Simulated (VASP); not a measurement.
# Run report: GeSi, ELF calculation

GeSi (P6₃mc, 4 atoms in the cell), computed with Kohn-Sham DFT of a periodic cell, vdW-DF-cx, VASP PAW PBE potentials, hard, no spin polarisation (VASP 6.6.1).

The structure derives from a Materials Project entry.

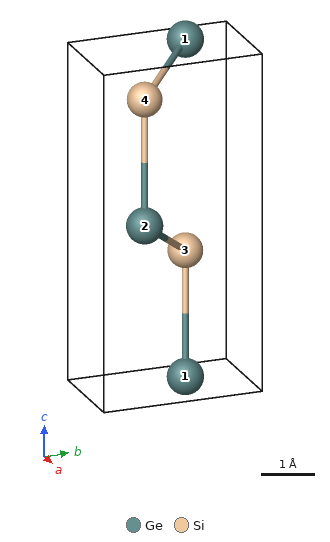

The structure (ball-and-stick view of the cell of the calculation, seen slightly off an axis; atoms are numbered from 1 in the order of the input).

INCAR
```
AGGAC = 0.0
ALGO = Normal
EDIFF = 1E-6
ENCUT = 900
GGA = CX
ISIF = 2
ISMEAR = 0
LASPH = T
LCHARG = T
LELF = T
LREAL = F
LUSE_VDW = T
LWAVE = F
NELM = 80
PREC = Accurate
SIGMA = 0.01
```

KPOINTS
```
k-points
0
Gamma
  8 8 4
```

POSCAR
```
SiGe
1.0
    3.9044512986      0.0000000000      0.0000000000
   -1.9522256493      3.3813540124      0.0000000000
    0.0000000000      0.0000000000      6.4507830000
Ge Si
2 2
Direct
    0.3333333333      0.6666666667      0.0003920000
    0.6666666667      0.3333333333      0.5003920000
    0.3333333333      0.6666666667      0.3746070000
    0.6666666667      0.3333333333      0.8746070000
```

Run as:
```bash
cat potpaw_PBE.64/Ge_h/POTCAR potpaw_PBE.64/Si/POTCAR > POTCAR
mpirun -np 1 vasp_std > vasp.out
```

OSZICAR
```
N       E                     dE             d eps       ncg     rms          rms(c)
DAV:   1     0.350860890650E+03    0.35086E+03   -0.26407E+04  1326   0.311E+03
DAV:   2     0.288807557583E+02   -0.32198E+03   -0.31731E+03  1326   0.657E+02
DAV:   3    -0.934040274375E+01   -0.38221E+02   -0.37661E+02  1590   0.201E+02
DAV:   4    -0.104627029709E+02   -0.11223E+01   -0.11213E+01  1538   0.395E+01
DAV:   5    -0.104879183467E+02   -0.25215E-01   -0.25213E-01  1680   0.576E+00    0.538E+00
DAV:   6    -0.103136936063E+02    0.17422E+00   -0.96385E-02  1500   0.294E+00    0.323E+00
DAV:   7    -0.102272238076E+02    0.86470E-01   -0.20279E-01  1458   0.353E+00    0.239E-01
DAV:   8    -0.102296482729E+02   -0.24245E-02   -0.14002E-02  1578   0.170E+00    0.920E-02
DAV:   9    -0.102298337247E+02   -0.18545E-03   -0.95469E-04  1684   0.490E-01    0.738E-02
DAV:  10    -0.102300052753E+02   -0.17155E-03   -0.24680E-04  1446   0.204E-01    0.316E-02
DAV:  11    -0.102299977014E+02    0.75739E-05   -0.86424E-05  1658   0.147E-01    0.579E-03
DAV:  12    -0.102300008289E+02   -0.31274E-05   -0.55814E-06  1176   0.184E-02    0.277E-03
DAV:  13    -0.102300009126E+02   -0.83768E-07   -0.35625E-07  1002   0.742E-03
   1 F= -.10230001E+02 E0= -.10230001E+02  d E =-.156892E-22
```

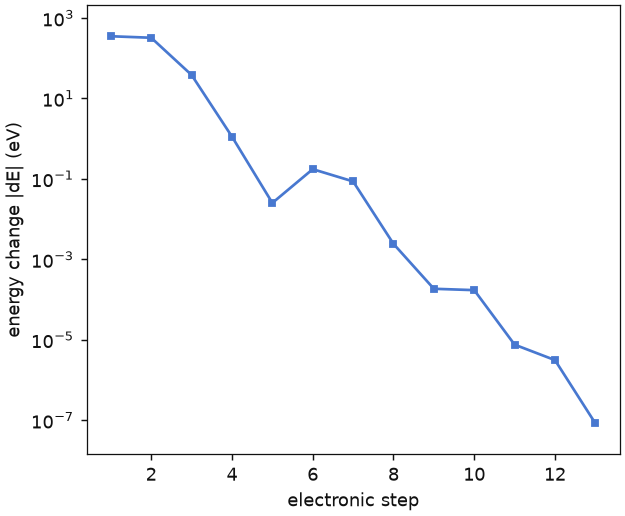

Convergence of the self-consistent field: energy change |dE| against the electronic step. It takes 13 electronic steps. The density is held fixed in the first few steps, and dE rises again when its update begins.

Parts of OUTCAR
```
EDIFF = 1E-6
   ENCUT = 900
   GGA = CX
   ISIF = 2
   ISMEAR = 0
   LASPH = T
   LREAL = F
   NELM = 80
   PREC = Accurate

 ion  position               nearest neighbor table
   1  0.333  0.667  0.000-   4 2.40   4 2.40   4 2.40   3 2.41
   2  0.667  0.333  0.500-   3 2.40   3 2.40   3 2.40   4 2.41
   3  0.333  0.667  0.375-   2 2.40   2 2.40   2 2.40   1 2.41
   4  0.667  0.333  0.875-   1 2.40   1 2.40   1 2.40   2 2.41

  LATTYP: Found a hexagonal cell.
 ALAT       =     3.9044512986
 C/A-ratio  =     1.6521612146

  Lattice vectors:

 A1 = (   3.9044512986,   0.0000000000,   0.0000000000)
 A2 = (  -1.9522256493,   3.3813540124,   0.0000000000)
 A3 = (   0.0000000000,   0.0000000000,   6.4507830000)

Analysis of symmetry for initial positions (statically):
=====================================================================
 Subroutine PRICEL returns:
 Original cell was already a primitive cell.

 Routine SETGRP: Setting up the symmetry group for a
 hexagonal supercell.

 Subroutine GETGRP returns: Found 12 space group operations
 (whereof  6 operations were pure point group operations)
 out of a pool of 24 trial point group operations.

The static configuration has the point symmetry C_3v.
 The point group associated with its full space group is C_6v.

Analysis of symmetry for dynamics (positions and initial velocities):
=====================================================================
 Subroutine PRICEL returns:
 Original cell was already a primitive cell.

 Routine SETGRP: Setting up the symmetry group for a
 hexagonal supercell.

 Subroutine GETGRP returns: Found 12 space group operations
 (whereof  6 operations were pure point group operations)
 out of a pool of 24 trial point group operations.

The dynamic configuration has the point symmetry C_3v.
 The point group associated with its full space group is C_6v.

 Subroutine INISYM returns: Found 12 space group operations
 (whereof  6 operations are pure point group operations),
 and found     1 'primitive' translations

----------------------------------------------------------------------------------------

                                     Primitive cell

  volume of cell :      85.1654

  direct lattice vectors                    reciprocal lattice vectors
     3.904451299  0.000000000  0.000000000     0.256117934  0.147869758  0.000000000
    -1.952225649  3.381354012  0.000000000     0.000000000  0.295739516  0.000000000
     0.000000000  0.000000000  6.450783000     0.000000000  0.000000000  0.155019941

  length of vectors
     3.904451299  3.904451299  6.450783000     0.295739516  0.295739516  0.155019941

  position of ions in fractional coordinates (direct lattice)
     0.333333333  0.666666667  0.000392000
     0.666666667  0.333333333  0.500392000
     0.333333333  0.666666667  0.374607000
     0.666666667  0.333333333  0.874607000

  ion indices of the primitive-cell ions
   primitive index   ion index
                 1           1
                 2           2
                 3           3
                 4           4

----------------------------------------------------------------------------------------

 KPOINTS: k-points

Automatic generation of k-mesh.
 Grid dimensions read from file:
 generate k-points for:    8    8    4

 Generating k-lattice:

  Cartesian coordinates                     Fractional coordinates (reciprocal lattice)
     0.032014742  0.018483720  0.000000000     0.125000000  0.000000000  0.000000000
     0.000000000  0.036967440  0.000000000     0.000000000  0.125000000  0.000000000
     0.000000000  0.000000000  0.038754985     0.000000000  0.000000000  0.250000000

  Length of vectors
     0.036967440  0.036967440  0.038754985

  Shift w.r.t. Gamma in fractional coordinates (k-lattice)
     0.000000000  0.000000000  0.000000000

 Subroutine IBZKPT returns following result:
 ===========================================

 Found     30 irreducible k-points:

 Following reciprocal coordinates:
            Coordinates               Weight
  0.000000  0.000000  0.000000      1.000000
  0.125000 -0.000000  0.000000      6.000000
  0.250000 -0.000000  0.000000      6.000000
  0.375000 -0.000000  0.000000      6.000000
  0.500000 -0.000000  0.000000      3.000000
  0.125000  0.125000  0.000000      6.000000
  0.250000  0.125000  0.000000     12.000000
  0.375000  0.125000  0.000000     12.000000
  0.250000  0.250000  0.000000      6.000000
  0.375000  0.250000  0.000000      6.000000
  0.000000  0.000000  0.250000      2.000000
  0.125000 -0.000000  0.250000     12.000000
  0.250000 -0.000000  0.250000     12.000000
  0.375000 -0.000000  0.250000     12.000000
  0.500000 -0.000000  0.250000      6.000000
  0.125000  0.125000  0.250000     12.000000
  0.250000  0.125000  0.250000     24.000000
  0.375000  0.125000  0.250000     24.000000
  0.250000  0.250000  0.250000     12.000000
  0.375000  0.250000  0.250000     12.000000
  0.000000  0.000000  0.500000      1.000000
  0.125000 -0.000000  0.500000      6.000000
  0.250000 -0.000000  0.500000      6.000000
  0.375000 -0.000000  0.500000      6.000000
 [... further k-points ...]
   k-points           NKPTS =     30   k-points in BZ     NKDIM =     30   number of bands    NBANDS=     22
   number of dos      NEDOS =    301   number of ions     NIONS =      4
   total plane-waves  NPLWV = 102400
   dimension x,y,z NGX =    40 NGY =   40 NGZ =   64
   dimension x,y,z NGXF=    80 NGYF=   80 NGZF=  128
   ions per type =               2   2
   NGX,Y,Z   is equivalent  to a cutoff of  17.03, 17.03, 16.49 a.u.
   NGXF,Y,Z  is equivalent  to a cutoff of  34.06, 34.06, 32.99 a.u.
 SYSTEM =  unknown system
   PREC   = accura    normal or accurate (medium, high low for compatibility)
   ISTART =      0    job   : 0-new  1-cont  2-samecut
   ICHARG =      2    charge: 1-file 2-atom 10-const
   ISPIN  =      1    spin polarized calculation?
   LNONCOLLINEAR =      F non collinear calculations
   LSORBIT =      F    spin-orbit coupling
   LASPH  =      T    aspherical Exc in radial PAW
   ENCUT  =  900.0 eV  66.15 Ry    8.13 a.u.   9.55  9.55 15.78*2*pi/ulx,y,z
   NELM   =     80;   NELMIN=  2; NELMDL= -5     # of ELM steps
   EDIFF  = 0.1E-05   stopping-criterion for ELM
   LREAL  =      F    real-space projection
   EDIFFG = 0.1E-04   stopping-criterion for IOM
   NSW    =      0    number of steps for IOM
   IBRION =     -1    ionic relax: 0-MD 1-quasi-New 2-CG
   NFREE  =      0    steps in history (QN), initial steepest desc. (CG)
   ISIF   =      2    stress and relaxation
   ISYM   =      2    0-nonsym 1-usesym 2-fastsym
   POTIM  = 0.5000    time-step for ionic-motion
   TEBEG  =    0.0;   TEEND  =   0.0 temperature during run
   PSTRESS=    0.0 pullay stress
   NELECT =      36.0000    total number of electrons
   NUPDOWN=      -1.0000    fix difference up-down
   EMIN   =  10.00;   EMAX   =-10.00  energy-range for DOS
   EFERMI =   0.00;   METHOD = LEGACY
   ISMEAR =     0;   SIGMA  =   0.01  broadening in eV -4-tet -1-fermi 0-gaus
   EFERMI_NEDOS =   21; number of points for ismear=-14 and -15
   IALGO  =     38    algorithm
   IMIX   =      4    mixing-type and parameters
     AMIX     =   0.40;   BMIX     =  1.00
     AMIX_MAG =   1.60;   BMIX_MAG =  1.00
  volume/ion in A,a.u.               =      21.29       143.68
  Fermi-wavevector in a.u.,A,eV,Ry     =   1.228631  2.321775 20.538443  1.509533
  Thomas-Fermi vector in A             =   2.363549
   LORBIT       =      0    0 simple, 1 ext, 2 COOP (PROOUT), +10 PAW based schemes
   GGA     = CX    functional components
   LHFCALC =     F    Hartree Fock is set to
   AEXX    =    0.0000 exact exchange contribution
   IVDW_NL    =     1    kernel type
   BPARAM     = 6.3000
   IVDW    =     0    specifies the selected vdW correction
   LEPSILON=     F    determine dielectric tensor
   LRPA    =     F    only Hartree local field effects (RPA)
 non-spin polarized calculation
 Gauss-broadening in eV      SIGMA  =   0.01
  energy-cutoff  :      900.00
  volume of cell :       85.17
 maximum number of plane-waves:      5275
 NGX is ok and might be reduce to    40
   NGX = 19   NGY = 19   NGZ = 31

 number of electron      35.9999990 magnetization

 Free energy of the ion-electron system (eV)
  ---------------------------------------------------
  ext. energy  EPLUGINS =         0.00000000
  ---------------------------------------------------
  free energy    TOTEN  =       -10.23000091 eV

  energy without entropy =      -10.23000091  energy(sigma->0) =      -10.23000091

 E-fermi :   6.0905     XC(G=0):  -9.7651     alpha+bet :-11.6319

 val. band max:        6.0253353002   @ k =   0.0000   0.0000   0.0000
 cond. band min:       6.4474555885   @ k =   0.5000  -0.0000   0.0000
 fundamental gap:      0.4221202882
 Fermi energy:         6.0905112874

 k-point     1 :       0.0000    0.0000    0.0000
  band No.  band energies     occupation
      1     -18.5583      2.00000
      2     -18.5583      2.00000
      3     -18.5545      2.00000
      4     -18.5545      2.00000
      5     -18.5516      2.00000
      6     -18.5516      2.00000
      7     -18.5293      2.00000
      8     -18.5293      2.00000
      9     -18.5255      2.00000
     10     -18.5255      2.00000
     11      -6.6004      2.00000
     12      -4.4580      2.00000
     13      -1.4272      2.00000
     14       4.4550      2.00000
     15       4.4550      2.00000
     16       5.7197      2.00000
     17       6.0253      2.00000
     18       6.0253      2.00000
     19       6.4880      0.00000
     20       7.5156      0.00000
     21       8.0816      0.00000
     22       8.0816      0.00000

 k-point     2 :       0.1250   -0.0000    0.0000
  band No.  band energies     occupation
      1     -18.5584      2.00000
      2     -18.5575      2.00000
      3     -18.5548      2.00000
      4     -18.5537      2.00000
      5     -18.5512      2.00000
      6     -18.5506      2.00000
      7     -18.5296      2.00000
      8     -18.5290      2.00000
      9     -18.5260      2.00000
     10     -18.5251      2.00000
     11      -6.4251      2.00000
     12      -4.2820      2.00000
     13      -1.3594      2.00000
     14       3.0954      2.00000
     15       4.1027      2.00000
     16       4.4911      2.00000
     17       5.4208      2.00000
     18       5.6986      2.00000
     19       7.2676      0.00000
     20       8.0550      0.00000
     21       8.4973      0.00000
     22       8.5780      0.00000

 k-point     3 :       0.2500   -0.0000    0.0000
  band No.  band energies     occupation
      1     -18.5595      2.00000
      2     -18.5559      2.00000
      3     -18.5551      2.00000
      4     -18.5520      2.00000
      5     -18.5496      2.00000
      6     -18.5484      2.00000
      7     -18.5302      2.00000
      8     -18.5278      2.00000
      9     -18.5270      2.00000
     10     -18.5239      2.00000
     11      -5.9119      2.00000
     12      -3.7722      2.00000
     13      -1.3519      2.00000
     14       1.5344      2.00000
     15       2.4289      2.00000
     16       3.4869      2.00000
     17       4.5994      2.00000
     18       5.1083      2.00000
     19       6.9833      0.00000
     20       8.4042      0.00000
     21       9.0904      0.00000
     22       9.2780      0.00000

 k-point     4 :       0.3750   -0.0000    0.0000
  band No.  band energies     occupation
      1     -18.5610      2.00000
      2     -18.5565      2.00000
      3     -18.5535      2.00000
      4     -18.5507      2.00000
      5     -18.5476      2.00000
      6     -18.5463      2.00000
      7     -18.5308      2.00000
      8     -18.5278      2.00000
      9     -18.5263      2.00000
     10     -18.5227      2.00000
     11      -5.1295      2.00000
     12      -3.0804      2.00000
     13      -1.9096      2.00000
     14       0.6224      2.00000
     15       1.1034      2.00000
     16       3.0308      2.00000
     17       3.5990      2.00000
     18       4.6631      2.00000
     19       6.6090      0.00000
     20       8.1773      0.00000
     21       9.4074      0.00000
     22       9.4119      0.00000

 k-point     5 :       0.5000   -0.0000    0.0000
  band No.  band energies     occupation
      1     -18.5616      2.00000
      2     -18.5569      2.00000
      3     -18.5527      2.00000
      4     -18.5503      2.00000
      5     -18.5468      2.00000
      6     -18.5455      2.00000
      7     -18.5310      2.00000
      8     -18.5281      2.00000
      9     -18.5255      2.00000
     10     -18.5221      2.00000
     11      -4.5306      2.00000
     12      -3.0855      2.00000
     13      -1.9679      2.00000
     14      -0.3574      2.00000
     15       1.2985      2.00000
     16       2.8689      2.00000
     17       3.0355      2.00000
     18       4.5041      2.00000
     19       6.4475      0.00000
     20       8.0291      0.00000
     21       9.2706      0.00000
     22       9.3730      0.00000

 [... the levels of 18 k-points are left out ...]

 k-point    24 :       0.3750   -0.0000    0.5000
  band No.  band energies     occupation
      1     -18.5597      2.00000
      2     -18.5597      2.00000
      3     -18.5499      2.00000
      4     -18.5499      2.00000
      5     -18.5483      2.00000
      6     -18.5483      2.00000
      7     -18.5290      2.00000
      8     -18.5290      2.00000
      9     -18.5246      2.00000
     10     -18.5246      2.00000
     11      -4.4145      2.00000
     12      -4.4145      2.00000
     13      -0.7480      2.00000
     14      -0.7480      2.00000
     15       3.2426      2.00000
     16       3.2426      2.00000
     17       3.6816      2.00000
     18       3.6816      2.00000
     19       6.8823      0.00000
     20       6.8823      0.00000
     21       8.4002      0.00000
     22       8.4002      0.00000

 [... further k-points ...]

------------------------ aborting loop because EDIFF is reached ----------------------------------------

  FORCE on cell =-STRESS in cart. coord.  units (eV):
  Direction    XX          YY          ZZ          XY          YZ          ZX
  --------------------------------------------------------------------------------------
  -------------------------------------------------------------------------------------
  Total        0.1992960      0.1992960      0.1764988      0.0000000      0.0000000      0.0000000
  in kB        3.7492651      3.7492651      3.3203915      0.0000000      0.0000000      0.0000000
  external PRESSURE =       3.6063072 kB  Pullay stress =       0.0000000 kB

 VOLUME and BASIS-vectors are now :
 -----------------------------------------------------------------------------
  energy-cutoff  :      900.00
  volume of cell :       85.17
      direct lattice vectors                 reciprocal lattice vectors
     3.904451299  0.000000000  0.000000000     0.256117934  0.147869758  0.000000000
    -1.952225649  3.381354012  0.000000000     0.000000000  0.295739516  0.000000000
     0.000000000  0.000000000  6.450783000     0.000000000  0.000000000  0.155019941

 POSITION                                       TOTAL-FORCE (eV/Angst)
 -----------------------------------------------------------------------------------
     -0.00000      2.25424      0.00253         0.000000      0.000000      0.022541
      1.95223      1.12712      3.22792        -0.000000     -0.000000      0.022541
     -0.00000      2.25424      2.41651         0.000000      0.000000     -0.022541
      1.95223      1.12712      5.64190        -0.000000     -0.000000     -0.022541
 -----------------------------------------------------------------------------------
    total drift:                               -0.000000      0.000000      0.001211

  FREE ENERGIE OF THE ION-ELECTRON SYSTEM (eV)
  ---------------------------------------------------
  free  energy   TOTEN  =       -10.2300009126 eV

  energy  without entropy=      -10.2300009126  energy(sigma->0) =      -10.23000091

Total vdW correction in eV:      7.4635568
```

CONTCAR
```
SiGe
   1.00000000000000
     3.9044512986000002    0.0000000000000000    0.0000000000000000
    -1.9522256493000001    3.3813540124000001    0.0000000000000000
     0.0000000000000000    0.0000000000000000    6.4507830000000004
  Ge              Si
     2     2
Direct
     0.3333333332999970    0.6666666667000030    0.0003919999999979
     0.6666666667000030    0.3333333332999970    0.5003919999999979
     0.3333333332999970    0.6666666667000030    0.3746069999999975
     0.6666666667000030    0.3333333332999970    0.8746069999999975

  0.00000000E+00  0.00000000E+00  0.00000000E+00
  0.00000000E+00  0.00000000E+00  0.00000000E+00
  0.00000000E+00  0.00000000E+00  0.00000000E+00
  0.00000000E+00  0.00000000E+00  0.00000000E+00
```

Results in brief

- outcome: converged
- space group (tolerance 0.01 Å): P6₃mc (186)
- electrons treated: 36
- free energy: −10.2300 eV
- Fermi energy of the self-consistent step: 6.091 eV
- gap on the k-point mesh: 0.42 eV
- pressure: 0.36 GPa
- largest force (length of the vector): 0.023 eV/Å
- hardware: 1 thread of AMD EPYC (Zen 3), 192 GiB of memory available, shared host
- wall time: 3.8 min
- peak memory: 0.83 GiB
